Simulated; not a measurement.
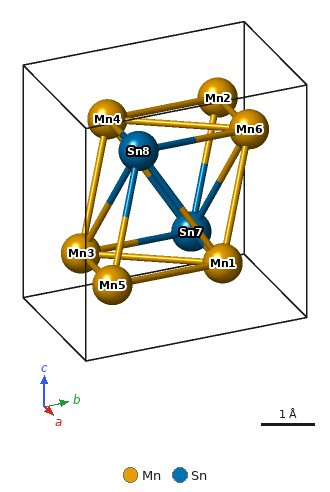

The structure (ball-and-stick view of the cell of the calculation, seen slightly off an axis; atoms are numbered from 1 in the order of the input). Near neighbours in the crystal (not all of them lie inside the picture): Mn has 8 Mn at 2.80 to 2.84 Å and 4 Sn at 2.79 to 2.84 Å; Sn has 12 Mn at 2.79 to 2.84 Å.

**Field-gradient calculation, with input and output: Mn$_{3}$Sn (part 1 of 2)**

- system: Mn$_{3}$Sn (8 atoms in the cell)
- method: DFT, PBE, plane-wave PAW, default files, scalar-relativistic, spin-polarised

The structure derives from an entry of the Crystallography Open Database. Figures and captions count atoms from 1; the log counts them from 0 in places.

### The program's output
```
Sn: output.efg is read without spin–orbit coupling, which moves field gradients at and beside such atoms by some per cent and up to a factor of two; PAW files take it under magnetization.noncollinear and magnetization.spin_orbit
Engine: dft, aarch64-unknown-linux-gnu
Pseudopotentials: kind: paw
Pseudopotential: Mn, paw, valence charge 15, recommended cutoff 420 eV (normal), Mn.paw
Pseudopotential: Sn, paw, valence charge 14, recommended cutoff 420 eV (normal), Sn.paw
Functional definition: PBE
  parameter kappa = 0.804
  parameter beta = 0.06672455060314922
  exchange = pbe_x(kappa = kappa, mu = beta*pi^2/3)
  correlation = pbe_c(beta = beta)
Crystal: 8 atoms, lattice volume = 126.123 Å³
Basis set: ecut = 420 eV, 2451 PW (Γ), exchange–correlation on 80×80×64 points (8 copies of the dense FFT grid, shifted against one another)
Bands: 86, of which v1, the nominal top of the filled ones, is band 59 counted from 1 (58 counted from 0)
Symmetry: 24 space group operations
Space group: P63/mmc (ITA 194), of the structure as read, at distance tolerance 5.0e-5 Å
Magnetic group: BNS 194.263 (UNI 1493), of the structure as read, at distance tolerance 5.0e-5 Å
k-points: 28 of 252
Non-local potential: Mn, projectors of the file, l = 0: 3, l = 1: 2, l = 2: 3, l = 3: 1
Non-local potential: Sn, projectors of the file, l = 0: 2, l = 1: 2, l = 2: 2, l = 3: 2
PAW form: soft (Blöchl's): semilocal exchange-correlation on the pseudo side does not see the compensation charge
PAW one-centre angular grid: Mn, 590 points (default); XC on 64 Gauss nodes
PAW one-centre angular grid: Sn, 590 points (default); XC on 64 Gauss nodes
Initial density: superposition of atomic densities (chi_scale 0.1, normalization cell)
Starting moments: Σ|m| = 24 μB on 6 of 8 sites
Initial wavefunctions: pseudopotential atomic-orbital guess
Functional: x = pbe(κ = 0.804, μ = 0.2195149727645171), c = pbe(β = 0.06672455060314922)
iter 1 solved again at ethr=1.28e-3 eV; its pass at ethr=3.10e-3 eV (dr2=1.51e0 eV) is discarded
SCF iter   1: F=—  HF=-35437.358814 eV  |F-HF|=—  |Δ(HF+E_count)|=         —  Δρ=5.98e-2 (↑5.98e-2 ↓4.18e-2)  dr2=1.52e0  dr2_m=2.77e0  M=18.801 μB ∫|m|=19.505 μB  β_m=0.30  ethr=1.28e-3  ⟨swp⟩=2.0  Hψ=23300  notcnv=0
Mixer restart at iter 1: flushing history
preconditioner: auto → Kerker (q_TF=auto, 2.698 Å⁻¹)  [metal: Δε(μ)=0.012 eV  Ē_g=12.192 eV  σ=0.050 eV  W_gap=0.06  n_scr=44 (ndim 8)  ℏωp=27.7 eV  f_vac=0.000  D(μ)=5.09/eV (n_scr^D=44)]
spin=Collinear: Kerker preconditioning applied to the charge; magnetization (m = ρ↑ − ρ↓) channel mixes plain (no charge-response kernel on spin).
SCF iter   2: F=—  HF=-35437.332282 eV  |F-HF|=—  |Δ(HF+E_count)|=   2.65e-2  Δρ=3.11e-2 (↑2.67e-2 ↓3.11e-2)  dr2=8.14e-1  dr2_m=8.52e-1  M=19.106 μB ∫|m|=19.905 μB  β_m=0.47  ethr=1.28e-3  ⟨swp⟩=2.0  Hψ=6204  notcnv=0
SCF iter   3: F=—  HF=-35439.212989 eV  |F-HF|=—  |Δ(HF+E_count)|=    1.88e0  Δρ=1.57e-2 (↑8.05e-3 ↓1.57e-2)  dr2=5.43e-1  dr2_m=1.15e-1  M=19.028 μB ∫|m|=19.950 μB  β_m=0.72  ethr=6.90e-4  ⟨swp⟩=3.2  Hψ=9086  notcnv=0  defer=27
SCF iter   4: F=—  HF=-35439.725942 eV  |F-HF|=—  |Δ(HF+E_count)|=   5.13e-1  Δρ=4.32e-3 (↑4.32e-3 ↓2.88e-3)  dr2=1.43e-1  dr2_m=1.37e-3  M=18.864 μB ∫|m|=19.879 μB  β_m=0.82  ethr=4.60e-4  ⟨swp⟩=3.0  Hψ=7875  notcnv=0  defer=582
SCF iter   5: F=—  HF=-35439.676118 eV  |F-HF|=—  |Δ(HF+E_count)|=         —  Δρ=3.58e-3 (↑3.58e-3 ↓2.59e-3)  dr2=3.03e-2  dr2_m=4.03e-4  M=18.799 μB ∫|m|=19.789 μB  β_m=0.82  ethr=1.21e-4  ⟨swp⟩=2.0  Hψ=7047  notcnv=0  defer=582
Mixer restart at iter 5: flushing history
SCF iter   6: F=—  HF=-35439.697997 eV  |F-HF|=—  |Δ(HF+E_count)|=   2.19e-2  Δρ=2.44e-3 (↑2.44e-3 ↓1.07e-3)  dr2=1.52e-3  dr2_m=3.16e-3  M=18.880 μB ∫|m|=19.876 μB  β_m=0.74  ethr=2.57e-5  ⟨swp⟩=2.1  Hψ=9097  notcnv=0  defer=584
SCF iter   7: F=—  HF=-35439.694837 eV  |F-HF|=—  |Δ(HF+E_count)|=   3.16e-3  Δρ=9.04e-4 (↑8.63e-4 ↓9.04e-4)  dr2=3.52e-3  dr2_m=8.23e-6  M=18.854 μB ∫|m|=19.845 μB  β_m=0.80  ethr=1.29e-6  ⟨swp⟩=2.0  Hψ=8893  notcnv=0  defer=584
SCF iter   8: F=—  HF=-35439.695095 eV  |F-HF|=—  |Δ(HF+E_count)|=   2.58e-4  Δρ=3.45e-4 (↑3.45e-4 ↓1.79e-4)  dr2=3.96e-5  dr2_m=6.78e-5  M=18.875 μB ∫|m|=19.869 μB  β_m=0.90  ethr=1.29e-6  ⟨swp⟩=2.5  Hψ=8122  notcnv=0  defer=584
SCF iter   9: F=—  HF=-35439.695079 eV  |F-HF|=—  |Δ(HF+E_count)|=   1.64e-5  Δρ=1.74e-4 (↑1.74e-4 ↓6.89e-5)  dr2=1.39e-5  dr2_m=1.28e-5  M=18.876 μB ∫|m|=19.869 μB  β_m=0.84  ethr=3.36e-8  ⟨swp⟩=2.0  Hψ=6572  notcnv=0  defer=584
SCF iter  10: F=—  HF=-35439.695062 eV  |F-HF|=—  |Δ(HF+E_count)|=   1.71e-5  Δρ=2.87e-5 (↑2.87e-5 ↓2.15e-5)  dr2=8.20e-7  dr2_m=5.24e-7  M=18.875 μB ∫|m|=19.868 μB  β_m=0.91  ethr=1.18e-8  ⟨swp⟩=2.0  Hψ=7418  notcnv=0  defer=584
SCF iter  11: F=—  HF=-35439.695061 eV  |F-HF|=—  |Δ(HF+E_count)|=   5.76e-7  Δρ=3.73e-6 (↑3.68e-6 ↓3.73e-6)  dr2=9.50e-8  dr2_m=3.45e-10  M=18.875 μB ∫|m|=19.868 μB  β_m=0.96  ethr=6.95e-10  ⟨swp⟩=2.0  Hψ=6954  notcnv=0  defer=584
SCF iter  12: F=-35439.695061 eV  HF=-35439.695061 eV  |F-HF|=2.37e-8  |Δ(HF+E_count)|=   1.76e-8  Δρ=2.89e-6 (↑2.89e-6 ↓1.81e-6)  dr2=2.83e-8  dr2_m=3.80e-10  M=18.875 μB ∫|m|=19.868 μB  ethr=8.05e-11  ⟨swp⟩=12.0  Hψ=33084  notcnv=0
SCF 1 converged in 12 iterations: F = -35439.695061 eV  dr2 = 2.83e-8
  greatest PAW one-centre occupation: 1.002 electrons in one spin orbital (limit 2), on the Mn atom at site 5 (counted from 0), in its partial waves of l = 1
```

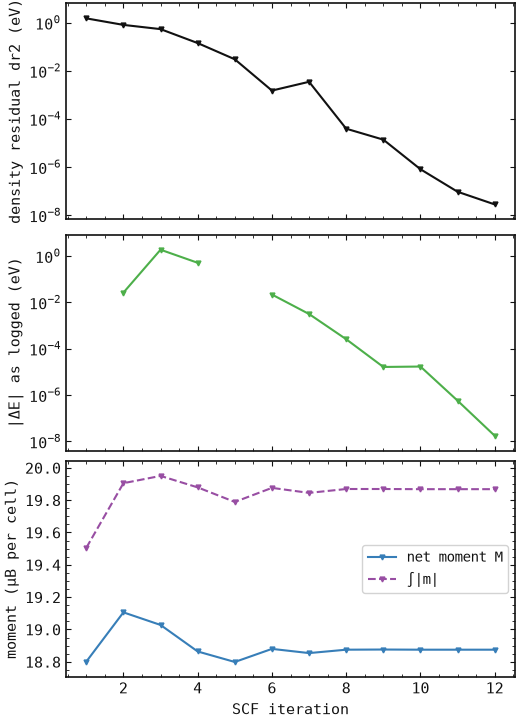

Convergence of the self-consistent field: density residual dr2, size of the energy change and magnetic moment against the SCF iteration. The residual comes down, with one marked jump up, by a factor of about 2.5, at step 7. The net moment goes from 18.8 to 18.9 μB per cell.

```
WARN: an SCF from ferrimagnetic starting moments (-4.00, 4.00, 4.00, -4.00, 4.00, 4.00, 0.00, 0.00 Bohr magnetons, atom by atom) was not made, by what the run has read of turns of its moments that order reads lower: the deck asks for what bars it, or types moments that do (magnetization.spin_polarized, in the input reference, names some of the keys), or the run goes by scf.lower_state_search: light, the default, which as a rule tries one only behind a close that has lost an order of both signs, or on which an open d or half-filled 4f shell of a PAW file has lost a moment that was set nearer to Hund's than to what is left; or, under a Hubbard U, one that names an f shell that the input leaves bare beside given moments, or a larger moment for a shell of low spin that is given one. standard, with a start from the atoms, tries one behind each close (in a relaxation, ahead of its steps or at their end). To set out from that order, type those moments (crystal.atoms[].spin; where shells were raised to Hund's moment, beside crystal.symmetry.detect: false) under scf.lower_state_search: light. The bands of the close that named these starting moments, or of the one ahead of a search that led to it (under cold or Methfessel-Paxton smearing those of the Gaussian ahead of it) read a cost of -785.19 meV for the turn to them, carried on from a small turn (-785.19 by the pairs of d shells alone)
SCF converged after 12 iterations
Magnetization: 18.8750 μB (68.4375 up, 49.5625 down)
Absolute magnetization: 19.8775 μB (∫|ρ↑−ρ↓|, with the PAW one-centre terms)
Spin contamination: 0.3935 ħ² per cell (⟨S²⟩ above its minimum at these occupations)
Per-site moments (μB) at R_I (Å): [(3.1510202406714547, 1.1519458759082222), (3.151020240671456, 1.1519458759082222), (3.1510202406714583, 1.1519458759082222), (3.1510202406714543, 1.1519458759082222), (3.151020240671456, 1.1519458759082222), (3.1510202406714587, 1.1519458759082222), (-0.1296197671202145, 1.1519458759082222), (-0.1296197671202152, 1.1519458759082222)]
Free energy (F): -35439.695061 eV
Harris-Foulkes:  -35439.695061 eV  (|F-HF|=2.37e-8)
Internal energy: -35439.654891 eV  (E = F + TS)
E sigma→0 (E₀):  -35439.674976 eV
Entropy (-TS):   -0.040170 eV (-5.021 meV/atom)
Fermi energy:    15.164616 eV
--- Per-component energies (eV) ---
  E_band       = -1426.883448
  E_kinetic    = 2199.324713
  E_local      = -12711.673164  (includes V_loc(G=0)·N_el)
  E_nonlocal   = 1416.898112
  E_hartree    = 5637.540130
  E_xc         = -1440.219002
  E_vxc        = -1056.743033  (∫ρ·V_xc dr)
  E_paw        = -16102.432499  (= ΣΔE_a)
  E_vpaw       = -2549.750214  (= ΣTr[D̂ρ^β])
  E_aug_tail   = -0.000057  (compensation charges beyond the density's cutoff)
  E_ewald      = -14439.093124
  E_smearing   = -0.040170  (= −TS)
  E_closure    = -0.000000  (closes the sum)
  Σ components = -35439.695061   (vs F -35439.695061, Δ=0.00e0)
--- Forces (eV/Å), atoms counted from 1 ---
  atom   1  Mn     0.00000000     0.43044408     0.00000000
  atom   2  Mn    -0.37277551     0.21522204     0.00000000
  atom   3  Mn    -0.37277551    -0.21522204     0.00000000
  atom   4  Mn    -0.00000000    -0.43044408     0.00000000
  atom   5  Mn     0.37277551    -0.21522204     0.00000000
  atom   6  Mn     0.37277551     0.21522204     0.00000000
  atom   7  Sn    -0.00000000     0.00000000     0.00000000
  atom   8  Sn     0.00000000    -0.00000000     0.00000000
  max |Σ_I F_I| component: 1.10e-16 eV/Å
--- Stress (GPa, compression-positive) ---
       -4.084556      -0.000000       0.000000
       -0.000000      -4.084556       0.000000
        0.000000       0.000000      -1.827333
  P = ⅓ Tr σ = -3.3321 GPa (-33.321 kbar)
--- PAW observables at the nuclei: V_zz in 10²¹ V/m², potentials from the cell's mean, atoms counted from 1 ---
  atom   1  Mn V_zz =    -2.377894   η = 0.7434   by run symmetry: allowed   C_q = -18.9741 MHz
            electrostatic potential = -3035.390424 V   contact ρ = 87791.749865 e/Å³   contact ρ_s (e/Å³): all electrons -3.734217, valence +2.831492
  atom   2  Mn V_zz =    -2.377894   η = 0.7434   by run symmetry: allowed   C_q = -18.9741 MHz
            electrostatic potential = -3035.390424 V   contact ρ = 87791.749865 e/Å³   contact ρ_s (e/Å³): all electrons -3.734217, valence +2.831492
  atom   3  Mn V_zz =    -2.377894   η = 0.7434   by run symmetry: allowed   C_q = -18.9741 MHz
            electrostatic potential = -3035.390424 V   contact ρ = 87791.749865 e/Å³   contact ρ_s (e/Å³): all electrons -3.734217, valence +2.831492
  atom   4  Mn V_zz =    -2.377894   η = 0.7434   by run symmetry: allowed   C_q = -18.9741 MHz
            electrostatic potential = -3035.390424 V   contact ρ = 87791.749865 e/Å³   contact ρ_s (e/Å³): all electrons -3.734217, valence +2.831492
  atom   5  Mn V_zz =    -2.377894   η = 0.7434   by run symmetry: allowed   C_q = -18.9741 MHz
            electrostatic potential = -3035.390424 V   contact ρ = 87791.749865 e/Å³   contact ρ_s (e/Å³): all electrons -3.734217, valence +2.831492
  atom   6  Mn V_zz =    -2.377894   η = 0.7434   by run symmetry: allowed   C_q = -18.9741 MHz
            electrostatic potential = -3035.390424 V   contact ρ = 87791.749865 e/Å³   contact ρ_s (e/Å³): all electrons -3.734217, valence +2.831492
  atom   7  Sn V_zz =    -3.738819   η = 0.0000   by run symmetry: allowed   C_q = +11.9334 MHz
            electrostatic potential = -8177.772508 V   contact ρ = 1236327.495528 e/Å³   contact ρ_s (e/Å³): all electrons -5.697178, valence -5.579864
  atom   8  Sn V_zz =    -3.738819   η = 0.0000   by run symmetry: allowed   C_q = +11.9334 MHz
            electrostatic potential = -8177.772508 V   contact ρ = 1236327.495528 e/Å³   contact ρ_s (e/Å³): all electrons -5.697178, valence -5.579864
--- Band table (eV; the first three rows and the last of 56) ---
  k-point 0 ↑: bands = ["-65.2995", "-65.2803", "-65.2803", "-65.2775", "-65.2694", "-65.2694", "-34.1314", "-34.1290", "-34.1290", "-34.1070", "-34.1070", "-34.0895", "-34.0802", "-34.0802", "-34.0567", "-34.0362", "-34.0236", "-34.0098", "-34.0098", "-33.9868", "-33.9225", "-33.9225", "-33.9144", "-33.9144", "-6.0810", "-6.0810", "-6.0783", "-6.0735", "-6.0735", "-6.0733", "-6.0733", "-6.0599", "-6.0409", "-6.0409", "4.7072", "7.5774", "10.9879", "11.0961", "11.0961", "11.1403", "11.1403", "11.4136", "11.5894", "11.9588", "11.9588", "12.1615", "12.1615", "12.3542", "12.8206", "12.8236", "13.0031", "13.0031", "13.0673", "13.2103", "13.2103", "13.6867", "13.6867", "13.8061", "13.8061", "14.0227", "14.0227", "14.0364", "14.0364", "14.3559", "14.6879", "14.7108", "14.8309", "14.8423", "15.3404", "15.3404", "16.1114", "16.1114", "17.3482", "18.8352", "20.2204", "20.2204", "20.5220", "21.1437", "21.1437", "21.5091", "23.0373", "23.0373", "23.7857", "23.8413", "23.8413", "23.9320"]
  k-point 1 ↑: bands = ["-65.2984", "-65.2797", "-65.2797", "-65.2786", "-65.2700", "-65.2700", "-34.1349", "-34.1349", "-34.1260", "-34.1122", "-34.1122", "-34.0869", "-34.0697", "-34.0697", "-34.0576", "-34.0389", "-34.0235", "-34.0090", "-34.0090", "-33.9915", "-33.9222", "-33.9222", "-33.9149", "-33.9149", "-6.0819", "-6.0819", "-6.0817", "-6.0817", "-6.0759", "-6.0645", "-6.0645", "-6.0592", "-6.0418", "-6.0418", "4.8519", "7.5027", "10.9216", "11.1210", "11.1300", "11.1300", "11.2552", "11.2552", "11.4953", "12.0103", "12.0103", "12.1450", "12.1450", "12.3760", "12.8570", "12.8964", "13.1244", "13.1244", "13.1565", "13.1565", "13.1580", "13.6805", "13.6805", "13.7297", "13.7297", "14.0136", "14.0136", "14.0421", "14.0421", "14.2607", "14.5518", "14.7341", "14.8119", "14.8371", "15.2066", "15.2066", "15.9981", "15.9981", "17.8707", "18.1110", "19.8286", "19.8286", "20.4476", "20.4476", "20.7308", "21.9156", "23.3047", "23.3047", "24.6777", "24.6777", "24.8574", "24.8688"]
```

Timing: the run behind this (8 atoms in its input) took 82 s of wall time on one thread of Arm Neoverse V2, with a peak memory of 0.77 GiB. The command was `dft run input.yaml --threads 1 --pin off --max-ram 3072MiB --backend cpu --events-out ev --progress --plain --runs-dir out`. The host was shared with other jobs. The program was a development build.
